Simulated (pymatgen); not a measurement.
# EuTiO₃ seen with X-rays and with neutrons

EuTiO₃, tetragonal, space group I4/mcm (No. 140), with a = 5.481 Å and c = 7.876 Å (computed by DFT). Both patterns were computed from this one structure by kinematic theory, for Cu Kα radiation (1.5418 Å) and neutrons of 1.1545 Å (nuclear scattering alone). The axis Q = 4π sin θ/λ doesn’t depend on the wavelength, so lines of the same planes stand at the same place.

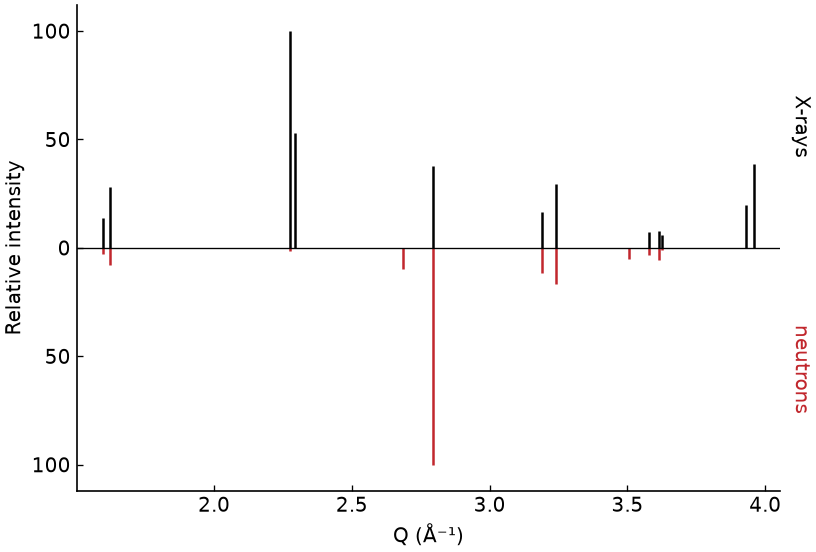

In the range that both cover, (112) (d = 2.762 Å) is the strongest line with X-rays and (202) (d = 2.249 Å) with neutrons. (202) goes from 38 % with X-rays to 100 % with neutrons. (112) goes from 100 % with X-rays to 2 % with neutrons. X-rays scatter from electrons, so Eu with 63 of them outweighs O with 8, and the atoms' scattering falls off towards high Q. Neutrons scatter from nuclei, without such a fall-off, and with scattering lengths that have nothing to do with the number of electrons: 7.2 fm for Eu, −3.4 fm for Ti and 5.8 fm for O. The negative sign of Ti means a phase opposite to that of the other nuclei. The X-ray pattern was computed with B factors of 0.3 to 0.5 Å², the neutron pattern with B factors of 1.2 to 2.3 Å². Both patterns are scaled to their strongest line in the range shown, and some weak lines are left out.

Run times and hardware (pymatgen, EuTiO3), all on 1 thread of Arm Neoverse V1, shared host:

| run | wall time |
| --- | --- |
| X-ray powder pattern | 1.5 s |
| neutron powder pattern | 1.5 s |
